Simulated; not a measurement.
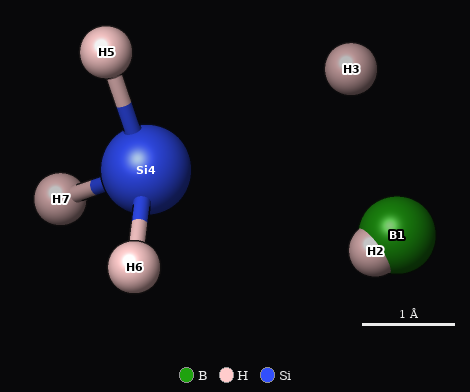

The structure (ball-and-stick view, seen at a tilt; atoms are numbered from 1 in the order of the input).

## Single-point calculation of BSiH5

BSiH5 (BH2(SiH3)), computed with RHF/def2-mTZVPP.

Some settings of this run were made unusual or wrong on purpose. The geometry comes from this level: B3LYP-D4/def2-TZVP.

**Input**
```yaml
crystal:
  periodic: [false, false, false]
  atoms:
    - {symbol: B, position_ang: [1.787463, 1.369746, 0.057570]}
    - {symbol: H, position_ang: [1.787463, 1.069746, 0.007570]}
    - {symbol: H, position_ang: [0.023099, 2.081113, -0.069450]}
    - {symbol: Si, position_ang: [-0.405090, -0.702889, 0.048339]}
    - {symbol: H, position_ang: [-1.757265, -0.594832, 0.650305]}
    - {symbol: H, position_ang: [0.331091, -1.794347, 0.733235]}
    - {symbol: H, position_ang: [-0.575883, -1.098755, -1.379241]}
basis:
  gaussian: {orbitals: def2-mTZVPP}
hamiltonian: {xc: {name: HF}}
scf: {omitted_lower_state_checks: [starts]}
```

Hardware: 4 threads of Arm Neoverse V2, 23 GiB of memory available, shared host.

Launched with:
```bash
dft run in.yaml --threads 4 --pin off --events-out ev --progress --plain --max-ram 3916MiB
```

**Output**
```
Functional definition: HF
  name "HF"
  cite "Fock, Z. Phys. 61, 126 (1930) doi:10.1007/BF01340294"
  parent pbe
  exchange = exact_x
  correlation = 0
these checks for a lower state are left out or cut short: starts
820 factors; their error is unknown
mean field evaluation 1: about -8518.9075 eV, gradient 2.1e1 eV
mean field evaluation 2: about -8520.3181 eV, gradient 1.1e1 eV
mean field evaluation 4: about -8520.9279 eV, gradient 7.7e-1 eV
mean field evaluation 8: about -8520.9401 eV, gradient 3.9e-2 eV
mean field -8521.21209870 eV, -313.1487687423 hartree, gradient 2.4e-5 eV, S^2 0.000000; 0 other end points of the search recorded, 0 dependent functions left out
reference -8521.21209870 eV, -313.1487687423 hartree; 12, 12 occupied and 59, 59 virtual orbitals, 820 factors
Total energy: -8521.21209870 eV, -313.1487687423 hartree
Checks for a lower state left out: starts
```

**What the run reported**

```csv
quantity,value
outcome,converged
total energy,−8521.2121 eV
SCF solution under orbital rotations,stable
peak memory,0.12 GiB
```

**What went wrong**

This input holds a deliberate fault: two atoms are placed far too close. The program still converged; that alone doesn't make its numbers results for the intended system.
